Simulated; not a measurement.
# Single-point calculation, with input and output: Ta$_{36}$CuN$_{18}$ (part 1 of 2)

The run: single-point calculation of Ta$_{36}$CuN$_{18}$ (defect cell, 55 atoms in the cell). Method and program: DFT PBE, scalar-relativistic, plane waves, PAW, spin-polarised.

The structure derives from a Materials Project entry.

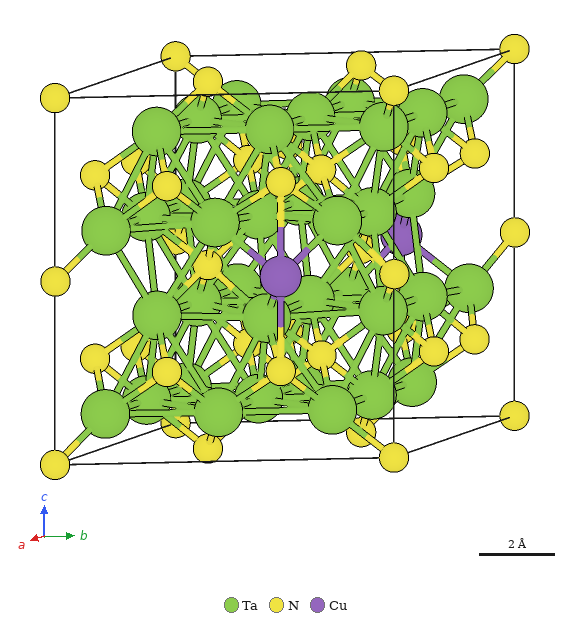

Figure 1. The structure (ball-and-stick view of the cell of the calculation, seen slightly off an axis). An atom can appear more than once, as a periodic image.

**The input**
```yaml
crystal:
  lattice:
    - [7.944858, 4.586966, 0.0]
    - [-7.944858, 4.586966, 0.0]
    - [0.0, 0.0, 9.878365]
  atoms:
    - { symbol: Ta, position: [0.1270880252, 0.5541126302, 0.3621730441], spin: 0.2 }
    - { symbol: Ta, position: [0.1121978819, 0.5550931667, 0.8780993] }
    - { symbol: Ta, position: [0.4436660494, 0.2215877468, 0.3764280134] }
    - { symbol: Ta, position: [0.4460674637, 0.2230083074, 0.8757465892] }
    - { symbol: Ta, position: [0.7780520772, 0.8891915765, 0.3776953961] }
    - { symbol: Ta, position: [0.7780729594, 0.8911911039, 0.8789094374] }
    - { symbol: Ta, position: [0.1109569649, 0.2225965391, 0.3764500444] }
    - { symbol: Ta, position: [0.1099616052, 0.2200204638, 0.8757186323] }
    - { symbol: Ta, position: [0.4441222213, 0.8882232849, 0.3777825566] }
    - { symbol: Ta, position: [0.4462097664, 0.8880978944, 0.8789255132] }
    - { symbol: Ta, position: [0.7603029285, 0.5393806153, 0.3623297535], spin: 0.2 }
    - { symbol: Ta, position: [0.7758117948, 0.5539204985, 0.8781023419] }
    - { symbol: Ta, position: [0.1117947381, 0.9059016169, 0.3622065978], spin: 0.2 }
    - { symbol: Ta, position: [0.1109493841, 0.8901493923, 0.8781408867] }
    - { symbol: Ta, position: [0.4446910109, 0.5552941881, 0.3763751727] }
    - { symbol: Ta, position: [0.443022264, 0.5561210984, 0.8757258098] }
    - { symbol: Ta, position: [0.7770243946, 0.2221030262, 0.3777390038] }
    - { symbol: Ta, position: [0.7749222972, 0.2200524717, 0.8789009289] }
    - { symbol: Ta, position: [0.2213880557, 0.11291278, 0.1210260906] }
    - { symbol: Ta, position: [0.2214193791, 0.1107291817, 0.6221828623] }
    - { symbol: Ta, position: [0.5533653041, 0.7767115567, 0.1242110087] }
    - { symbol: Ta, position: [0.5558324162, 0.7775844486, 0.6234980946] }
    - { symbol: Ta, position: [0.8873132539, 0.442630459, 0.1217995327] }
    - { symbol: Ta, position: [0.8724740715, 0.4269815909, 0.6377798507], spin: 0.2 }
    - { symbol: Ta, position: [0.2245651701, 0.4448541534, 0.1210052974] }
    - { symbol: Ta, position: [0.2224214435, 0.4447379844, 0.6221917325] }
    - { symbol: Ta, position: [0.5564006227, 0.1128497, 0.1242124292] }
    - { symbol: Ta, position: [0.5548380917, 0.1103526185, 0.6235278263] }
    - { symbol: Ta, position: [0.8883574607, 0.7789157918, 0.1218190946] }
    - { symbol: Ta, position: [0.8873686905, 0.7934955636, 0.6375301944], spin: 0.2 }
    - { symbol: Ta, position: [0.2235496649, 0.7777728586, 0.1218114971] }
    - { symbol: Ta, position: [0.2393027107, 0.7786100164, 0.6378138073], spin: 0.2 }
    - { symbol: Ta, position: [0.5533141348, 0.4416323699, 0.1210205134] }
    - { symbol: Ta, position: [0.5552502024, 0.4436739082, 0.6222210395] }
    - { symbol: Ta, position: [0.8894785697, 0.1098001329, 0.1242049561] }
    - { symbol: Ta, position: [0.8885522877, 0.1113277462, 0.6235179208] }
    - { symbol: "N", position: [-0.0009071264, 0.3301680378, 0.2466247993] }
    - { symbol: "N", position: [0.0003916916, 0.3308437064, 0.7532847507] }
    - { symbol: "N", position: [0.3359084481, 0.0020193157, 0.2467074481] }
    - { symbol: "N", position: [0.3352782595, 0.0026159307, 0.7532820136] }
    - { symbol: "N", position: [0.6641509167, 0.6670966849, 0.246629801] }
    - { symbol: "N", position: [0.6634689124, 0.6657934905, 0.753289183] }
    - { symbol: "N", position: [-0.0003227436, 0.6664231218, 0.2425600257] }
    - { symbol: "N", position: [-0.0003658209, 0.6663450337, 0.7573829028] }
    - { symbol: "N", position: [0.3330875339, 0.3331182961, 0.2483063462] }
    - { symbol: "N", position: [0.3330256823, 0.3329986921, 0.7484979204] }
    - { symbol: "N", position: [0.6663431529, -0.0002215199, 0.2514615992] }
    - { symbol: "N", position: [0.6664037579, -0.0002319915, 0.7516165847] }
    - { symbol: "N", position: [-0.0002637395, 0.0002998745, -1.5754e-05] }
    - { symbol: "N", position: [-0.0002686992, 0.0015144231, 0.4999912408] }
    - { symbol: "N", position: [0.3336213748, 0.6664919729, -6.40922e-05] }
    - { symbol: "N", position: [0.3348622133, 0.6664751102, 0.4999159158] }
    - { symbol: "N", position: [0.6659021537, 0.332634642, -1.8479e-05] }
    - { symbol: "N", position: [0.6646765734, 0.3313932867, 0.5000069577] }
    - { symbol: Cu, position: [5.99645e-05, 0.6664120913, 0.4999459871], spin: 0.2 }
magnetization:
  spin_polarized: true
basis:
  ecutwfc: 420
  fft_grid_basis: typed
kpoints:
  mp_grid: { grid: [3, 3, 1] }
hamiltonian:
  xc: pbe
  pseudopotentials: { kind: paw }
scf:
  occupations: { method: gaussian, width: 0.05 }
output:
  forces: true
  stress: false
  eigenvalues: true
  bader: true
  write_density: true
  volumetric_format: npy
  populations: true
```

Launched with:
```bash
dft run input.yaml --threads 8 --pin off --max-ram 16384MiB --backend cpu --events-out ev --progress --plain --runs-dir out
```

**Log**
```
Engine: dft, aarch64-unknown-linux-gnu
Pseudopotentials: kind: paw
Pseudopotential: Ta, paw, valence charge 13, recommended cutoff 420 eV (normal), Ta.paw
Pseudopotential: N, paw, valence charge 5, recommended cutoff 420 eV (normal), N.paw
Pseudopotential: Cu, paw, valence charge 19, recommended cutoff 420 eV (normal), Cu.paw
Functional definition: PBE
  parameter kappa = 0.804
  parameter beta = 0.06672455060314922
  exchange = pbe_x(kappa = kappa, mu = beta*pi^2/3)
  correlation = pbe_c(beta = beta)
Crystal: 55 atoms, lattice volume = 719.990 Å³
Basis set: ecut = 420 eV, 14121 PW (Γ), exchange–correlation on 128×128×144 points (8 copies of the dense FFT grid, shifted against one another)
Bands: 348, of which v1, the nominal top of the filled ones, is band 289 counted from 1 (288 counted from 0)
Symmetry: 1 space group operations
Space group: P1 (ITA 1), of the structure as read, at distance tolerance 9.0e-5 Å
Magnetic group: BNS 1.1 (UNI 1), of the structure as read, at distance tolerance 9.0e-5 Å
k-points: 5 of 9 (time reversal used)
Non-local potential: Ta, projectors of the file, l = 0: 3, l = 1: 2, l = 2: 2, l = 3: 1
Non-local potential: N, projectors of the file, l = 0: 2, l = 1: 2, l = 2: 1
Non-local potential: Cu, projectors of the file, l = 0: 3, l = 1: 2, l = 2: 3, l = 3: 1
PAW form: soft (Blöchl's): semilocal exchange-correlation on the pseudo side does not see the compensation charge
PAW one-centre angular grid: Ta, 590 points (default); XC on 64 Gauss nodes
PAW one-centre angular grid: N, 110 points (default); XC on 64 Gauss nodes
PAW one-centre angular grid: Cu, 590 points (default); XC on 64 Gauss nodes
Initial density: superposition of atomic densities (chi_scale 0.1, normalization cell, long waves kept (reshape's long-wave potential 0.13 eV rms))
Starting moments: Σ|m| = 1.4 μB on 7 of 55 sites
Initial wavefunctions: pseudopotential atomic-orbital guess
Functional: x = pbe(κ = 0.804, μ = 0.2195149727645171), c = pbe(β = 0.06672455060314922)
SCF iter   1: F=—  HF=-371162.551051 eV  |F-HF|=—  |Δ(HF+E_count)|=         —  Δρ=1.35e-1 (↑1.34e-1 ↓1.35e-1)  dr2=5.83e2  dr2_m=3.17e-2  M=0.235 μB ∫|m|=0.328 μB  β_m=0.30  ethr=3.10e-3  ⟨swp⟩=5.4  Hψ=12050  notcnv=0  defer=150
Mixer restart at iter 1: flushing history
preconditioner: auto → Kerker (q_TF=auto, 2.629 Å⁻¹)  [metal: Δε(μ)=0.010 eV  Ē_g=7.994 eV  σ=0.050 eV  W_gap=0.11  n_scr=212 (ndim 8)  ℏωp=23.2 eV  f_vac=0.000  D(μ)=32.44/eV (n_scr^D=290)]
spin=Collinear: Kerker preconditioning applied to the charge; magnetization (m = ρ↑ − ρ↓) channel mixes plain (no charge-response kernel on spin).
SCF iter   2: F=—  HF=-371171.770182 eV  |F-HF|=—  |Δ(HF+E_count)|=    9.22e0  Δρ=6.14e-2 (↑6.13e-2 ↓6.14e-2)  dr2=6.71e1  dr2_m=1.77e-2  M=0.171 μB ∫|m|=0.242 μB  β_m=0.26  ethr=3.10e-3  ⟨swp⟩=3.4  Hψ=12460  notcnv=0  defer=494
SCF iter   3: F=—  HF=-371148.869500 eV  |F-HF|=—  |Δ(HF+E_count)|=    2.29e1  Δρ=3.50e-2 (↑3.50e-2 ↓3.50e-2)  dr2=2.67e1  dr2_m=1.27e-2  M=0.154 μB ∫|m|=0.221 μB  β_m=0.59  ethr=3.10e-3  ⟨swp⟩=3.0  Hψ=8318  notcnv=0  defer=496
SCF iter   4: F=—  HF=-371143.151758 eV  |F-HF|=—  |Δ(HF+E_count)|=    5.72e0  Δρ=9.01e-3 (↑9.01e-3 ↓8.89e-3)  dr2=3.31e0  dr2_m=2.29e-3  M=0.076 μB ∫|m|=0.121 μB  β_m=0.80  ethr=3.10e-3  ⟨swp⟩=3.0  Hψ=7238  notcnv=0  defer=496
SCF iter   5: F=—  HF=-371142.677065 eV  |F-HF|=—  |Δ(HF+E_count)|=   4.75e-1  Δρ=4.80e-3 (↑4.80e-3 ↓4.69e-3)  dr2=5.61e-1  dr2_m=5.50e-5  M=0.012 μB ∫|m|=0.027 μB  β_m=0.81  ethr=5.74e-4  ⟨swp⟩=2.5  Hψ=7012  notcnv=0  defer=488
SCF iter   6: F=—  HF=-371142.564352 eV  |F-HF|=—  |Δ(HF+E_count)|=   1.13e-1  Δρ=2.05e-3 (↑2.02e-3 ↓2.05e-3)  dr2=9.70e-2  dr2_m=2.45e-6  M=0.002 μB ∫|m|=0.007 μB  β_m=0.84  ethr=9.72e-5  ⟨swp⟩=3.0  Hψ=6504  notcnv=0  defer=488
SCF iter   7: F=—  HF=-371142.567718 eV  |F-HF|=—  |Δ(HF+E_count)|=   3.37e-3  Δρ=2.21e-3 (↑2.21e-3 ↓2.21e-3)  dr2=1.22e-1  dr2_m=2.01e-7  M=0.001 μB ∫|m|=0.002 μB  β_m=0.78  ethr=1.68e-5  ⟨swp⟩=2.0  Hψ=4109  notcnv=0  defer=488
SCF iter   8: F=—  HF=-371142.559435 eV  |F-HF|=—  |Δ(HF+E_count)|=   8.28e-3  Δρ=1.40e-3 (↑1.39e-3 ↓1.40e-3)  dr2=5.56e-2  dr2_m=1.35e-7  M=0.000 μB ∫|m|=0.001 μB  β_m=0.89  ethr=1.68e-5  ⟨swp⟩=2.0  Hψ=3542  notcnv=0  defer=488
SCF iter   9: F=—  HF=-371142.554188 eV  |F-HF|=—  |Δ(HF+E_count)|=   5.25e-3  Δρ=6.80e-4 (↑6.73e-4 ↓6.80e-4)  dr2=1.53e-2  dr2_m=1.17e-7  M=0.000 μB ∫|m|=0.001 μB  β_m=0.69  ethr=9.64e-6  ⟨swp⟩=2.0  Hψ=3542  notcnv=0  defer=488
SCF iter  10: F=—  HF=-371142.552454 eV  |F-HF|=—  |Δ(HF+E_count)|=   1.73e-3  Δρ=1.54e-4 (↑1.52e-4 ↓1.54e-4)  dr2=8.10e-4  dr2_m=1.42e-8  M=0.000 μB ∫|m|=0.000 μB  β_m=0.79  ethr=2.65e-6  ⟨swp⟩=2.0  Hψ=4129  notcnv=0  defer=488
SCF iter  11: F=—  HF=-371142.552300 eV  |F-HF|=—  |Δ(HF+E_count)|=   1.53e-4  Δρ=5.54e-5 (↑5.53e-5 ↓5.54e-5)  dr2=5.27e-5  dr2_m=3.44e-9  M=0.000 μB ∫|m|=0.000 μB  β_m=0.74  ethr=1.40e-7  ⟨swp⟩=3.0  Hψ=6908  notcnv=0  defer=488
SCF iter  12: F=—  HF=-371142.552313 eV  |F-HF|=—  |Δ(HF+E_count)|=   1.26e-5  Δρ=1.46e-5 (↑1.46e-5 ↓1.44e-5)  dr2=1.04e-5  dr2_m=3.34e-10  M=0.000 μB ∫|m|=0.000 μB  β_m=0.87  ethr=9.13e-9  ⟨swp⟩=2.0  Hψ=6334  notcnv=0  defer=488
SCF iter  13: F=—  HF=-371142.552319 eV  |F-HF|=—  |Δ(HF+E_count)|=   5.49e-6  Δρ=5.66e-6 (↑5.66e-6 ↓5.58e-6)  dr2=1.76e-6  dr2_m=5.36e-11  M=0.000 μB ∫|m|=0.000 μB  β_m=0.81  ethr=1.81e-9  ⟨swp⟩=2.0  Hψ=6368  notcnv=0  defer=488
SCF iter  14: F=—  HF=-371142.552318 eV  |F-HF|=—  |Δ(HF+E_count)|=   1.63e-7  Δρ=4.37e-6 (↑4.37e-6 ↓4.33e-6)  dr2=7.26e-7  dr2_m=1.85e-11  M=0.000 μB ∫|m|=0.000 μB  β_m=0.70  ethr=3.06e-10  ⟨swp⟩=3.0  Hψ=6388  notcnv=0  defer=488
SCF iter  15: F=—  HF=-371142.552318 eV  |F-HF|=—  |Δ(HF+E_count)|=   8.10e-8  Δρ=5.98e-7 (↑5.94e-7 ↓5.98e-7)  dr2=9.93e-9  dr2_m=2.07e-12  M=0.000 μB ∫|m|=0.000 μB  β_m=0.85  ethr=1.26e-10  ⟨swp⟩=2.0  Hψ=6368  notcnv=0  defer=488
SCF iter  16: F=-371142.552318 eV  HF=-371142.552318 eV  |F-HF|=2.62e-9  |Δ(HF+E_count)|=   4.48e-9  Δρ=1.70e-7 (↑1.70e-7 ↓1.65e-7)  dr2=2.74e-9  dr2_m=1.56e-13  M=0.000 μB ∫|m|=0.000 μB  ethr=1.72e-12  ⟨swp⟩=11.8  Hψ=15779  notcnv=0
SCF 1 converged in 16 iterations: F = -371142.552318 eV  dr2 = 2.74e-9
  greatest PAW one-centre occupation: 1.000 electrons in one spin orbital (limit 2), on the Cu atom at site 54 (counted from 0), in its partial waves of l = 0
```

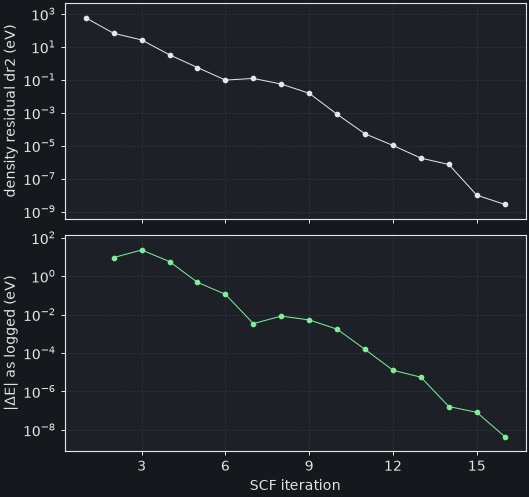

Figure 2. Convergence of the self-consistent field: density residual dr2 and size of the energy change against the SCF iteration. The residual falls almost steadily, with no more than small rises.

```
WARN: the starting moments were not kept: the SCF closed with an absolute magnetisation of 1.9e-6 μB, where they sum to 1.4 μB in size (7 sites). That is at most 0.1 of that sum. Measured as dr2_m measures the in/out step, that magnetisation stands 4.0e-14 eV from none, at or under the dr2_threshold of 1.0e-7 eV: it is no larger than a step whose dr2_m would equal this threshold. The system may hold no moment; this SCF shows only that its start led to no more than that. To try another start: raise the starting moments (crystal.atoms[].spin, magnetization.per_species, magnetization.initial_magnetization, or on a non-collinear deck that types none of these the spinor_matrix: blocks that start its atoms; where the total moment is fixed, keep their sum and leave initial_magnetization as it is; typed ones take the place of any that the run laid by itself, positive ones on a crystal's lanthanoids without a Hubbard term where scf.initial_density.shell_occupations: [] is typed) or, if the notice of its spin-set hold's release reads "site moments contracting" or "site moments show no strong build", lengthen the hold (scf.mixing.spin_hold: { on: { confirm: 4 } }). Each may lead to a state that holds a moment. A second SCF, from the converged charge density, with the starting moments and any scf.initial_density.shell_occupations laid on it anew, would have followed, and was not run: the deck does not ask for one (magnetization.retry_lost_moments is false, the default). To let it run, set magnetization.retry_lost_moments: true and run the deck again, where that key's refused combinations let it; where memory then withholds it, that run's warning says so.
SCF converged after 16 iterations
Magnetization: 0.0000 μB (288.5000 up, 288.5000 down)
Absolute magnetization: 0.0000 μB (∫|ρ↑−ρ↓|, with the PAW one-centre terms)
Spin contamination: 0.0000 ħ² per cell (⟨S²⟩ above its minimum at these occupations)
Per-site moments (μB) at R_I (Å): [(6.139072763488276e-8, 0.8740762351065455), (4.9010808662522326e-9, 0.8792417838321548), (-1.0141221123324368e-8, 0.8821586429133194), (-7.946506689990805e-9, 0.8779058972369604), (-1.5732925390054094e-9, 0.8810048132261394), (-2.00397453027555e-9, 0.878163133136403), (-1.469333674361511e-8, 0.8822633506767235), (-3.1799258246584188e-9, 0.8778372365178271), (1.4343472738066624e-9, 0.8808201938132278), (5.124994791633971e-9, 0.8778619100142501), (6.277428612233581e-8, 0.874136188582528), (-3.1842655497416926e-9, 0.878968079378167), (5.9301271511092765e-8, 0.8744120615934683), (-4.81768511102156e-9, 0.8790937904921039), (-1.1283875677037754e-8, 0.8820673570408263), (1.2677205074347177e-9, 0.877987123474532), (-1.5848966582796304e-9, 0.8808304474716707), (-3.5816135248826788e-9, 0.8780126948084221), (2.5102316381930486e-9, 0.8780583168158407), (3.4335231478171362e-9, 0.880792290904285), (-2.057381344545807e-9, 0.8778216471139046), (-1.6406406699249678e-8, 0.882056862207196), (-1.8404008857549918e-9, 0.8791657360116208), (5.94610352786268e-8, 0.8742515976080828), (-1.8545182132437104e-9, 0.878082777912994), (7.746245033979179e-10, 0.881117358339008), (-6.221858546734619e-9, 0.8782454164961531), (-1.7007643962660953e-8, 0.8821045051100157), (2.1652614846843685e-9, 0.8791311385550673), (6.4784588526094e-8, 0.8743454350192581), (3.752587838318522e-9, 0.8791388732388022), (5.934828397851897e-8, 0.8740705725711481), (-3.061666830627309e-9, 0.8778729507167725), (-8.804603919036823e-10, 0.8808901274959728), (-2.332642947202619e-9, 0.8777360880859579), (-1.0957819645732093e-8, 0.8819879467504814), (-7.342233309461133e-9, 0.8740762351065455), (-8.069844185177693e-9, 0.8742515976080828), (-7.783997335261291e-9, 0.8744120615934683), (-7.676903078390441e-9, 0.8740705725711481), (-9.00456196671389e-9, 0.874136188582528), (-8.44112381578746e-9, 0.8743454350192581), (-4.193149695114019e-8, 0.8832081540890443), (-4.253515757091057e-8, 0.8831721107996606), (2.1407979162387644e-9, 0.88872701497878), (1.8606379234939341e-9, 0.8917239818580283), (3.356618819633466e-9, 0.8918145669001359), (2.351689380940214e-9, 0.8887639344694559), (9.041109274926609e-9, 0.8780583168158407), (-1.0636277345367714e-8, 0.880792290904285), (5.924514884259382e-9, 0.8778619100142501), (-1.0403338378969465e-8, 0.8808201938132278), (1.053575003769566e-8, 0.8778729507167725), (-1.0569950730097963e-8, 0.8808304474716707), (1.6423556649802483e-8, 0.9649518251581665)]
Free energy (F): -371142.552318 eV
Harris-Foulkes:  -371142.552318 eV  (|F-HF|=2.62e-9)
Internal energy: -371142.528169 eV  (E = F + TS)
E sigma→0 (E₀):  -371142.540244 eV
Entropy (-TS):   -0.024149 eV (-0.439 meV/atom)
Fermi energy:    20.176254 eV
--- Per-component energies (eV) ---
  E_band       = -3164.536416
  E_kinetic    = 15931.038998
  E_local      = -27311.924665  (includes V_loc(G=0)·N_el)
  E_nonlocal   = 1727.716076
  E_hartree    = 10129.980886
  E_xc         = -9079.109532
  E_vxc        = -8895.446661  (∫ρ·V_xc dr)
  E_paw        = -306241.565396  (= ΣΔE_a)
  E_vpaw       = -4875.891666  (= ΣTr[D̂ρ^β])
  E_aug_tail   = 0.008006  (compensation charges beyond the density's cutoff)
  E_ewald      = -56298.672541
  E_smearing   = -0.024149  (= −TS)
  E_closure    = 0.000000  (closes the sum)
  Σ components = -371142.552318   (vs F -371142.552318, Δ=0.00e0)
--- Forces (eV/Å), atoms counted from 1 ---
  atom   1  Ta    -0.03385986     0.00809717    -0.00367268
  atom   2  Ta    -0.00454597     0.00767738     0.02253059
  atom   3  Ta     0.01227639    -0.00507548     0.00983272
  atom   4  Ta     0.00375517    -0.00711016     0.01033092
  atom   5  Ta    -0.02141213    -0.00534803     0.00115006
  atom   6  Ta    -0.01346565     0.00492962     0.00743778
  atom   7  Ta    -0.00078757    -0.01479248     0.00671520
  atom   8  Ta    -0.00780504     0.00072606     0.01060738
  atom   9  Ta     0.00665430     0.01615103    -0.00420965
  atom  10  Ta     0.00362392     0.00652685     0.00663872
  atom  11  Ta     0.02459533     0.01223551     0.00578829
  atom  12  Ta     0.01069816     0.00137128     0.01567008
  atom  13  Ta     0.01641009    -0.01164501    -0.00657527
  atom  14  Ta    -0.00006715    -0.00171702     0.00858944
  atom  15  Ta    -0.00310826     0.00806290     0.01595858
  atom  16  Ta     0.00840426     0.01042215     0.00689756
  atom  17  Ta     0.01587715    -0.01357973    -0.00139440
  atom  18  Ta     0.01049585    -0.01179975     0.00872875
  atom  19  Ta    -0.00210947     0.00303622    -0.00794961
  atom  20  Ta    -0.01117941     0.01815412     0.00461008
  atom  21  Ta     0.00481089     0.00096682    -0.01068528
  atom  22  Ta     0.00461785    -0.00463808    -0.00819380
  atom  23  Ta    -0.01630489    -0.00063615    -0.01205579
  atom  24  Ta    -0.01746639     0.01480236    -0.00803656
  atom  25  Ta     0.01628699    -0.00015774    -0.00989778
  atom  26  Ta     0.02392060    -0.00709288     0.00132221
  atom  27  Ta    -0.00763988    -0.01278514    -0.00666531
  atom  28  Ta    -0.00789279    -0.00217401    -0.01065018
  atom  29  Ta     0.00713132     0.00909521    -0.01633538
  atom  30  Ta     0.01945894     0.00694106     0.00808418
  atom  31  Ta    -0.00134557    -0.00767540    -0.01059827
  atom  32  Ta    -0.00945264    -0.01732617    -0.00223328
  atom  33  Ta    -0.00760870    -0.00681209    -0.00646711
  atom  34  Ta    -0.01017859    -0.00940215     0.00143313
  atom  35  Ta    -0.00620693     0.00637575    -0.00852862
  atom  36  Ta     0.00238671     0.00867426    -0.00983873
  atom  37  N      0.00089483    -0.00703532    -0.00120784
  atom  38  N      0.00611696     0.00019008     0.00146905
  atom  39  N      0.00662729     0.00928385    -0.00706216
  atom  40  N     -0.00568740     0.00989141     0.00747226
  atom  41  N     -0.00834317     0.00191218    -0.00334017
  atom  42  N     -0.00023606    -0.00949067     0.00015065
  atom  43  N      0.00458905     0.00345529     0.03932296
  atom  44  N     -0.00269800     0.00842797    -0.04091733
  atom  45  N     -0.00221536    -0.00033862    -0.01507257
```

The run behind this (55 atoms in its input) took 8.6 min on 8 threads of Arm Neoverse N1, with a peak memory of 8.9 GiB. The host was shared with other jobs. The program was a development build.
